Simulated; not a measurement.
**Run report: Ba$_{2}$LuMoO$_{6}$, single-point calculation (part 1 of 2)**

System: Ba$_{2}$LuMoO$_{6}$ (Fm-3m, 10 atoms in the cell).
Method: DFT PBE+U, scalar-relativistic, plane waves, PAW, Ueff = 4.38 eV on Mo d, spin-polarised.

The structure derives from a Materials Project entry. Figures and captions count atoms from 1; the log counts them from 0 in places.

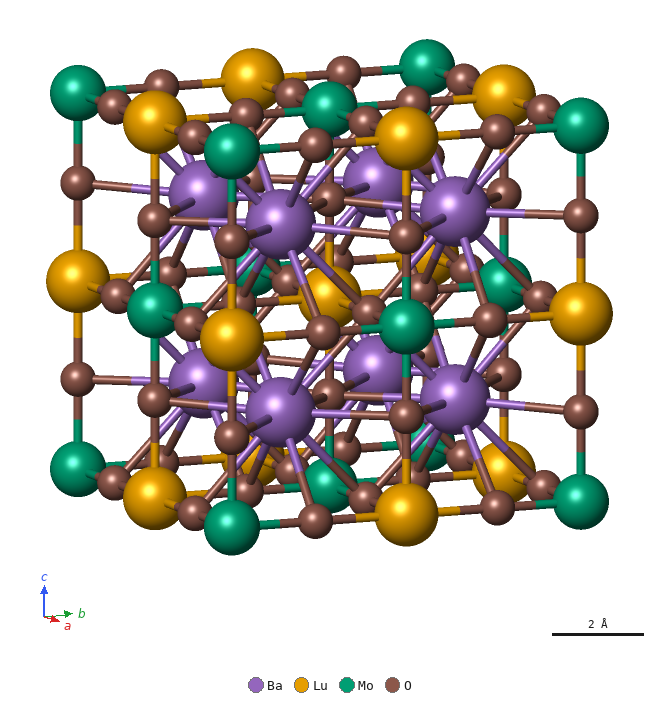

The input geometry (ball-and-stick view of the cell 4 times as large as that of the calculation, set on its symmetry axes, seen slightly off an axis). An atom can appear more than once, as a periodic image.

### Input file
```yaml
crystal:
  lattice:
    - [0.0, 4.206669, 4.206669]
    - [4.206669, 0.0, 4.206669]
    - [4.206669, 4.206669, 0.0]
  atoms:
    - { symbol: Ba, position: [0.25, 0.25, 0.25] }
    - { symbol: Ba, position: [0.75, 0.75, 0.75] }
    - { symbol: Lu, position: [0.5, 0.5, 0.5] }
    - { symbol: Mo, position: [0.0, 0.0, 0.0], spin: 1.0 }
    - { symbol: O, position: [0.760895, 0.239105, 0.239105] }
    - { symbol: O, position: [0.239105, 0.760895, 0.760895] }
    - { symbol: O, position: [0.239105, 0.760895, 0.239105] }
    - { symbol: O, position: [0.760895, 0.239105, 0.760895] }
    - { symbol: O, position: [0.239105, 0.239105, 0.760895] }
    - { symbol: O, position: [0.760895, 0.760895, 0.239105] }
magnetization:
  spin_polarized: true
basis:
  ecutwfc: 420
  fft_grid_basis: typed
kpoints:
  mp_grid: { grid: [6, 6, 6] }
hamiltonian:
  xc: pbe
  hubbard: { sites: [{ species: Mo, l: d, u_eff: 4.38 }] }
  pseudopotentials: { kind: paw }
scf:
  occupations: { method: gaussian, width: 0.05 }
output:
  forces: true
  stress: true
  eigenvalues: true
  bader: true
  write_density: true
  volumetric_format: npy
  populations: true
  elf: true
```

Hardware: 2 threads of Arm Neoverse N1, 98 GiB of memory available, shared host.

Command:
```bash
dft run input.yaml --threads 2 --pin off --max-ram 4096MiB --backend cpu --events-out ev --progress --plain --runs-dir out
```

### The program's output
```
Ba: projections on atomic orbitals take those of the free atom [Kr 4d10] 5s2 5p6 6s2, of charge +0.00 (hamiltonian.pseudopotentials.projection_atoms); the dataset's partial waves leave at most 9.7e-6 of an orbital's norm unspanned inside its sphere
Lu: projections on atomic orbitals take those of the free atom [Kr 4d10] 4f14 5s2 5p6 5d1 6s2, of charge +0.00 (hamiltonian.pseudopotentials.projection_atoms); the dataset's partial waves leave at most 5.1e-5 of an orbital's norm unspanned inside its sphere
Mo: projections on atomic orbitals take those of the free atom [Ar 3d10] 4s2 4p6 4d5 5s1, of charge +0.00 (hamiltonian.pseudopotentials.projection_atoms); the dataset's partial waves leave at most 6.0e-6 of an orbital's norm unspanned inside its sphere
O: projections on atomic orbitals take those of the free atom [He] 2s2 2p4, of charge +0.00 (hamiltonian.pseudopotentials.projection_atoms); the dataset's partial waves leave at most 1.9e-8 of an orbital's norm unspanned inside its sphere
Engine: dft, aarch64-unknown-linux-gnu
Pseudopotentials: kind: paw
Pseudopotential: Ba, paw, valence charge 10, recommended cutoff 420 eV (normal), Ba.paw
Pseudopotential: Lu, paw, valence charge 25, recommended cutoff 420 eV (normal), Lu.paw
Pseudopotential: Mo, paw, valence charge 14, recommended cutoff 420 eV (normal), Mo.paw
Pseudopotential: O, paw, valence charge 6, recommended cutoff 420 eV (normal), O.paw
Functional definition: PBE
  parameter kappa = 0.804
  parameter beta = 0.06672455060314922
  exchange = pbe_x(kappa = kappa, mu = beta*pi^2/3)
  correlation = pbe_c(beta = beta)
Crystal: 10 atoms, lattice volume = 148.883 Å³
Basis set: ecut = 420 eV, 2891 PW (Γ), exchange–correlation on 80×80×80 points (8 copies of the dense FFT grid, shifted against one another)
Bands: 58, of which v1, the nominal top of the filled ones, is band 48 counted from 1 (47 counted from 0)
Symmetry: 48 space group operations
Space group: Fm-3m (ITA 225), of the structure as read, at distance tolerance 5.3e-5 Å
Magnetic group: BNS 225.116 (UNI 1618), of the structure as read, at distance tolerance 5.3e-5 Å
k-points: 16 of 216
Non-local potential: Ba, projectors of the file, l = 0: 3, l = 1: 2, l = 2: 2, l = 3: 2
Non-local potential: Lu, projectors of the file, l = 0: 3, l = 1: 2, l = 2: 2, l = 3: 3
Non-local potential: Mo, projectors of the file, l = 0: 3, l = 1: 2, l = 2: 2, l = 3: 1
Non-local potential: O, projectors of the file, l = 0: 2, l = 1: 2, l = 2: 1
PAW form: soft (Blöchl's): semilocal exchange-correlation on the pseudo side does not see the compensation charge
PAW one-centre angular grid: Ba, 194 points (default); XC on 64 Gauss nodes
PAW one-centre angular grid: Lu, 590 points (default); XC on 64 Gauss nodes
PAW one-centre angular grid: Mo, 590 points (default); XC on 64 Gauss nodes
PAW one-centre angular grid: O, 110 points (default); XC on 64 Gauss nodes
Initial density: superposition of atomic densities (chi_scale 0.1, normalization cell, long waves kept (reshape's long-wave potential 0.01 eV rms))
Starting moments: Σ|m| = 1 μB on 1 of 10 sites
Initial wavefunctions: pseudopotential atomic-orbital guess
Functional: x = pbe(κ = 0.804, μ = 0.2195149727645171), c = pbe(β = 0.06672455060314922)
SCF iter   1: F=—  HF=-35013.809369 eV  |F-HF|=—  |Δ(HF+E_count)|=         —  Δρ=7.08e-2 (↑7.08e-2 ↓5.50e-2)  dr2=6.85e1  dr2_m=1.32e-1  M=0.346 μB ∫|m|=0.568 μB  β_m=0.30  ethr=3.10e-3  ⟨swp⟩=13.2  Hψ=10798  notcnv=0  defer=9
preconditioner: auto → Resta (q_TF=auto, 2.531 Å⁻¹)  ε∞=5.4  [insulator: Δε(μ)=0.057 eV  Ē_g=12.513 eV  σ=0.050 eV  W_gap=0.53  n_scr=50 (ndim 8)  ℏωp=26.4 eV  f_vac=0.000  D(μ)=3.05/eV (n_scr^D=14)  ε∞_Penn≈5.4]
spin=Collinear: Resta preconditioning applied to the charge; magnetization (m = ρ↑ − ρ↓) channel mixes plain (no charge-response kernel on spin).
SCF iter   2: F=—  HF=-35003.277881 eV  |F-HF|=—  |Δ(HF+E_count)|=    1.05e1  Δρ=3.19e-2 (↑3.19e-2 ↓3.11e-2)  dr2=1.61e1  dr2_m=1.31e-2  M=0.781 μB ∫|m|=1.001 μB  β_m=0.30  ethr=3.10e-3  ⟨swp⟩=6.0  Hψ=5354  notcnv=0  defer=89
preconditioner: auto → Kerker (q_TF=auto, 2.531 Å⁻¹)  [metal: Δε(μ)=0.029 eV  Ē_g=11.820 eV  σ=0.050 eV  W_gap=0.31  n_scr=50 (ndim 8)  ℏωp=26.4 eV  f_vac=0.000  D(μ)=2.57/eV (n_scr^D=14)]
spin=Collinear: Kerker preconditioning applied to the charge; magnetization (m = ρ↑ − ρ↓) channel mixes plain (no charge-response kernel on spin).
SCF iter   3: F=—  HF=-35000.172236 eV  |F-HF|=—  |Δ(HF+E_count)|=    3.11e0  Δρ=1.73e-2 (↑1.73e-2 ↓1.20e-2)  dr2=8.80e-1  dr2_m=7.46e-2  M=1.000 μB ∫|m|=1.215 μB  β_m=1.00  ethr=3.10e-3  ⟨swp⟩=8.7  Hψ=7029  notcnv=0  defer=122
SCF iter   4: F=—  HF=-35000.214887 eV  |F-HF|=—  |Δ(HF+E_count)|=   4.27e-2  Δρ=1.01e-2 (↑1.01e-2 ↓8.94e-3)  dr2=4.72e-1  dr2_m=4.65e-3  M=1.000 μB ∫|m|=1.349 μB  β_m=1.00  ethr=9.26e-4  ⟨swp⟩=5.4  Hψ=4344  notcnv=0  defer=106
SCF iter   5: F=—  HF=-35000.309415 eV  |F-HF|=—  |Δ(HF+E_count)|=   9.45e-2  Δρ=7.39e-3 (↑7.07e-3 ↓7.39e-3)  dr2=2.82e-1  dr2_m=6.44e-4  M=1.000 μB ∫|m|=1.404 μB  β_m=0.30  ethr=4.97e-4  ⟨swp⟩=6.5  Hψ=4269  notcnv=0  defer=114
Mixer restart at iter 5: flushing history
spin-set hold released at iteration 5 (site moments contracting): the magnetisation degrees of freedom join the quasi-Newton model from the next iteration; the mixer history was flushed
SCF iter   6: F=—  HF=-35000.293760 eV  |F-HF|=—  |Δ(HF+E_count)|=   1.57e-2  Δρ=3.72e-3 (↑3.17e-3 ↓3.72e-3)  dr2=5.71e-2  dr2_m=1.31e-3  M=1.000 μB ∫|m|=1.453 μB  β_m=0.45  ethr=2.97e-4  ⟨swp⟩=5.0  Hψ=3556  notcnv=0  defer=102
SCF iter   7: F=—  HF=-35000.323736 eV  |F-HF|=—  |Δ(HF+E_count)|=   3.00e-2  Δρ=2.61e-3 (↑2.61e-3 ↓1.96e-3)  dr2=2.43e-2  dr2_m=2.11e-3  M=1.000 μB ∫|m|=1.537 μB  β_m=0.50  ethr=6.01e-5  ⟨swp⟩=3.8  Hψ=3564  notcnv=0  defer=100
SCF iter   8: F=—  HF=-35000.330789 eV  |F-HF|=—  |Δ(HF+E_count)|=   7.05e-3  Δρ=1.42e-3 (↑1.42e-3 ↓1.15e-3)  dr2=5.91e-3  dr2_m=1.51e-3  M=1.000 μB ∫|m|=1.582 μB  β_m=0.64  ethr=2.56e-5  ⟨swp⟩=4.1  Hψ=3984  notcnv=0  defer=97
SCF iter   9: F=—  HF=-35000.336189 eV  |F-HF|=—  |Δ(HF+E_count)|=   5.40e-3  Δρ=8.05e-4 (↑8.05e-4 ↓6.35e-4)  dr2=1.49e-3  dr2_m=5.06e-4  M=1.000 μB ∫|m|=1.644 μB  β_m=0.81  ethr=6.22e-6  ⟨swp⟩=2.6  Hψ=3655  notcnv=0  defer=96
SCF iter  10: F=—  HF=-35000.338036 eV  |F-HF|=—  |Δ(HF+E_count)|=   1.85e-3  Δρ=3.78e-4 (↑2.53e-4 ↓3.78e-4)  dr2=2.39e-4  dr2_m=9.32e-5  M=1.000 μB ∫|m|=1.691 μB  β_m=0.87  ethr=1.57e-6  ⟨swp⟩=2.2  Hψ=3290  notcnv=0  defer=96
SCF iter  11: F=—  HF=-35000.338257 eV  |F-HF|=—  |Δ(HF+E_count)|=   2.21e-4  Δρ=1.02e-4 (↑1.02e-4 ↓4.41e-5)  dr2=1.70e-5  dr2_m=5.25e-6  M=1.000 μB ∫|m|=1.714 μB  β_m=0.93  ethr=2.52e-7  ⟨swp⟩=2.2  Hψ=3454  notcnv=0  defer=96
SCF iter  12: F=—  HF=-35000.338266 eV  |F-HF|=—  |Δ(HF+E_count)|=   9.08e-6  Δρ=2.61e-5 (↑1.39e-5 ↓2.61e-5)  dr2=2.23e-6  dr2_m=1.25e-7  M=1.000 μB ∫|m|=1.718 μB  β_m=0.97  ethr=1.79e-8  ⟨swp⟩=2.8  Hψ=3808  notcnv=0  defer=96
SCF iter  13: F=—  HF=-35000.338265 eV  |F-HF|=—  |Δ(HF+E_count)|=   1.26e-6  Δρ=4.51e-6 (↑4.51e-6 ↓4.16e-6)  dr2=1.68e-7  dr2_m=6.96e-9  M=1.000 μB ∫|m|=1.719 μB  β_m=0.98  ethr=2.34e-9  ⟨swp⟩=3.0  Hψ=3765  notcnv=0  defer=96
iter 14 met the thresholds in force, and the SCF goes on: an eigenvalue changes by 0.97 meV, over its tolerance of 0.50 meV (output.eigenvalues, Limitations)
SCF iter  14: F=-35000.338265 eV  HF=-35000.338265 eV  |F-HF|=2.23e-8  |Δ(HF+E_count)|=   3.49e-9  Δρ=1.39e-6 (↑1.39e-6 ↓1.24e-6)  dr2=1.92e-8  dr2_m=3.75e-10  M=1.000 μB ∫|m|=1.719 μB  β_m=0.99  ethr=1.05e-10  ⟨swp⟩=21.0  Hψ=14998  notcnv=0
SCF iter  15: F=-35000.338265 eV  HF=-35000.338265 eV  |F-HF|=1.62e-9  |Δ(HF+E_count)|=   4.37e-9  Δρ=6.68e-7 (↑6.68e-7 ↓4.42e-7)  dr2=2.97e-9  dr2_m=1.95e-10  M=1.000 μB ∫|m|=1.719 μB  ethr=2.02e-11  ⟨swp⟩=3.0  Hψ=8124  notcnv=0
SCF 1 converged in 15 iterations: F = -35000.338265 eV  dr2 = 2.97e-9
  greatest PAW one-centre occupation: 0.998 electrons in one spin orbital (limit 2), on the Mo atom at site 3 (counted from 0), in its partial waves of l = 0
Symmetry: 12 space group operations
k-points: 32 of 216
Initial density: read from a saved state, or passed on in memory by an earlier SCF of this step, an earlier step, the calling program or the single point that the run made first
Starting moments: Σ|m| = 1 μB on 1 of 10 sites; this step starts from the density that it was given
SCF iter   1: F=—  HF=-34999.258865 eV  |F-HF|=—  |Δ(HF+E_count)|=         —  Δρ=2.59e-2 (↑2.59e-2 ↓7.62e-3)  dr2=7.49e-1  dr2_m=2.11e-1  M=0.987 μB ∫|m|=1.125 μB  ethr=1.05e-6  ⟨swp⟩=2.1  Hψ=37473  notcnv=0
preconditioner: auto → Resta (q_TF=auto, 2.531 Å⁻¹)  ε∞=5.3  [insulator: Δε(μ)=0.084 eV  Ē_g=13.542 eV  σ=0.050 eV  W_gap=0.75  n_scr=50 (ndim 8)  ℏωp=28.1 eV  f_vac=0.004  D(μ)=0.47/eV (n_scr^D=0)  ε∞_Penn≈5.3]
spin=Collinear: Resta preconditioning applied to the charge; magnetization (m = ρ↑ − ρ↓) channel mixes plain (no charge-response kernel on spin).
SCF iter   2: F=—  HF=-35000.583333 eV  |F-HF|=—  |Δ(HF+E_count)|=         —  Δρ=4.19e-3 (↑3.14e-3 ↓4.19e-3)  dr2=7.20e-2  dr2_m=8.56e-4  M=1.000 μB ∫|m|=1.229 μB  ethr=1.05e-6  ⟨swp⟩=2.3  Hψ=25913  notcnv=0
SCF iter   3: F=—  HF=-35000.568365 eV  |F-HF|=—  |Δ(HF+E_count)|=   1.50e-2  Δρ=3.69e-4 (↑3.69e-4 ↓3.27e-4)  dr2=2.90e-4  dr2_m=9.71e-5  M=1.000 μB ∫|m|=1.201 μB  ethr=1.05e-6  ⟨swp⟩=2.2  Hψ=15117  notcnv=0
SCF iter   4: F=—  HF=-35000.568504 eV  |F-HF|=—  |Δ(HF+E_count)|=   1.39e-4  Δρ=2.52e-5 (↑2.31e-5 ↓2.52e-5)  dr2=2.48e-6  dr2_m=2.62e-7  M=1.000 μB ∫|m|=1.182 μB  ethr=3.06e-7  ⟨swp⟩=2.0  Hψ=11587  notcnv=0
SCF iter   5: F=—  HF=-35000.568505 eV  |F-HF|=—  |Δ(HF+E_count)|=   1.54e-7  Δρ=6.45e-6 (↑6.45e-6 ↓4.88e-6)  dr2=1.65e-7  dr2_m=4.08e-9  M=1.000 μB ∫|m|=1.181 μB  ethr=2.61e-9  ⟨swp⟩=2.5  Hψ=13540  notcnv=0
SCF iter   6: F=—  HF=-35000.568504 eV  |F-HF|=—  |Δ(HF+E_count)|=   5.10e-8  Δρ=2.15e-6 (↑1.98e-6 ↓2.15e-6)  dr2=4.67e-8  dr2_m=6.99e-10  M=1.000 μB ∫|m|=1.181 μB  ethr=1.05e-10  ⟨swp⟩=2.7  Hψ=13721  notcnv=0
SCF iter   7: F=-35000.568504 eV  HF=-35000.568504 eV  |F-HF|=4.58e-10  |Δ(HF+E_count)|=   1.22e-8  Δρ=2.86e-7 (↑2.86e-7 ↓2.23e-7)  dr2=1.66e-10  dr2_m=4.77e-11  M=1.000 μB ∫|m|=1.181 μB  ethr=4.92e-11  ⟨swp⟩=2.1  Hψ=8843  notcnv=0
SCF iter   8: F=-35000.568504 eV  HF=-35000.568504 eV  |F-HF|=5.97e-10  |Δ(HF+E_count)|=  1.16e-10  Δρ=3.26e-7 (↑3.26e-7 ↓2.78e-7)  dr2=2.73e-10  dr2_m=5.92e-11  M=1.000 μB ∫|m|=1.181 μB  ethr=1.00e-12  ⟨swp⟩=2.8  Hψ=15082  notcnv=0
SCF 2 converged in 8 iterations: F = -35000.568504 eV  dr2 = 2.73e-10
Symmetry: 8 space group operations
k-points: 46 of 216
SCF iter   1: F=—  HF=-34999.258569 eV  |F-HF|=—  |Δ(HF+E_count)|=         —  Δρ=2.55e-2 (↑2.55e-2 ↓8.73e-3)  dr2=7.42e-1  dr2_m=2.12e-1  M=0.886 μB ∫|m|=1.051 μB  ethr=1.05e-6  ⟨swp⟩=2.1  Hψ=53644  notcnv=0
preconditioner: auto → Kerker (q_TF=auto, 2.531 Å⁻¹)  [metal: Δε(μ)=0.023 eV  Ē_g=13.541 eV  σ=0.050 eV  W_gap=0.25  n_scr=50 (ndim 8)  ℏωp=28.1 eV  f_vac=0.004  D(μ)=0.92/eV (n_scr^D=0)]
spin=Collinear: Kerker preconditioning applied to the charge; magnetization (m = ρ↑ − ρ↓) channel mixes plain (no charge-response kernel on spin).
SCF iter   2: F=—  HF=-35000.572872 eV  |F-HF|=—  |Δ(HF+E_count)|=         —  Δρ=4.93e-3 (↑3.66e-3 ↓4.93e-3)  dr2=9.85e-2  dr2_m=1.17e-3  M=1.000 μB ∫|m|=1.227 μB  ethr=1.05e-6  ⟨swp⟩=2.4  Hψ=37735  notcnv=0
preconditioner: auto → Resta (q_TF=auto, 2.531 Å⁻¹)  ε∞=5.4  [insulator: Δε(μ)=0.144 eV  Ē_g=13.366 eV  σ=0.050 eV  W_gap=0.96  n_scr=50 (ndim 8)  ℏωp=28.1 eV  f_vac=0.005  D(μ)=0.01/eV (n_scr^D=0)  ε∞_Penn≈5.4]
spin=Collinear: Resta preconditioning applied to the charge; magnetization (m = ρ↑ − ρ↓) channel mixes plain (no charge-response kernel on spin).
SCF iter   3: F=—  HF=-35000.557414 eV  |F-HF|=—  |Δ(HF+E_count)|=   1.55e-2  Δρ=2.14e-3 (↑2.14e-3 ↓1.49e-3)  dr2=2.63e-2  dr2_m=2.32e-4  M=1.000 μB ∫|m|=1.197 μB  ethr=1.05e-6  ⟨swp⟩=2.7  Hψ=24606  notcnv=0
SCF iter   4: F=—  HF=-35000.553080 eV  |F-HF|=—  |Δ(HF+E_count)|=   4.33e-3  Δρ=2.99e-4 (↑2.72e-4 ↓2.99e-4)  dr2=3.30e-4  dr2_m=3.91e-5  M=1.000 μB ∫|m|=1.187 μB  ethr=1.05e-6  ⟨swp⟩=2.0  Hψ=20165  notcnv=0
SCF iter   5: F=—  HF=-35000.553103 eV  |F-HF|=—  |Δ(HF+E_count)|=   2.24e-5  Δρ=4.30e-5 (↑4.30e-5 ↓2.69e-5)  dr2=4.85e-6  dr2_m=7.76e-7  M=1.000 μB ∫|m|=1.174 μB  ethr=3.48e-7  ⟨swp⟩=2.0  Hψ=16002  notcnv=0
SCF iter   6: F=—  HF=-35000.553103 eV  |F-HF|=—  |Δ(HF+E_count)|=   3.13e-7  Δρ=5.81e-6 (↑5.34e-6 ↓5.81e-6)  dr2=1.02e-7  dr2_m=1.54e-8  M=1.000 μB ∫|m|=1.173 μB  ethr=5.11e-9  ⟨swp⟩=2.6  Hψ=18089  notcnv=0
SCF iter   7: F=-35000.553103 eV  HF=-35000.553103 eV  |F-HF|=9.12e-9  |Δ(HF+E_count)|=   9.23e-9  Δρ=1.70e-6 (↑1.43e-6 ↓1.70e-6)  dr2=9.40e-9  dr2_m=6.65e-10  M=1.000 μB ∫|m|=1.173 μB  ethr=1.05e-10  ⟨swp⟩=2.1  Hψ=18732  notcnv=0
SCF iter   8: F=-35000.553103 eV  HF=-35000.553103 eV  |F-HF|=8.88e-9  |Δ(HF+E_count)|=    0.00e0  Δρ=1.68e-6 (↑1.42e-6 ↓1.68e-6)  dr2=9.20e-9  dr2_m=6.50e-10  M=1.000 μB ∫|m|=1.173 μB  ethr=9.89e-12  ⟨swp⟩=2.5  Hψ=21949  notcnv=0
SCF 3 converged in 8 iterations: F = -35000.553103 eV  dr2 = 9.20e-9
iter 1 solved again at ethr=2.27e-7 eV; its pass at ethr=3.10e-3 eV (dr2=2.16e-4 eV) is discarded
```

Time and hardware: the run behind this (10 atoms in its input) took 20 min of wall time on 2 threads of Arm Neoverse N1. The machine was shared, and the program was a development build.
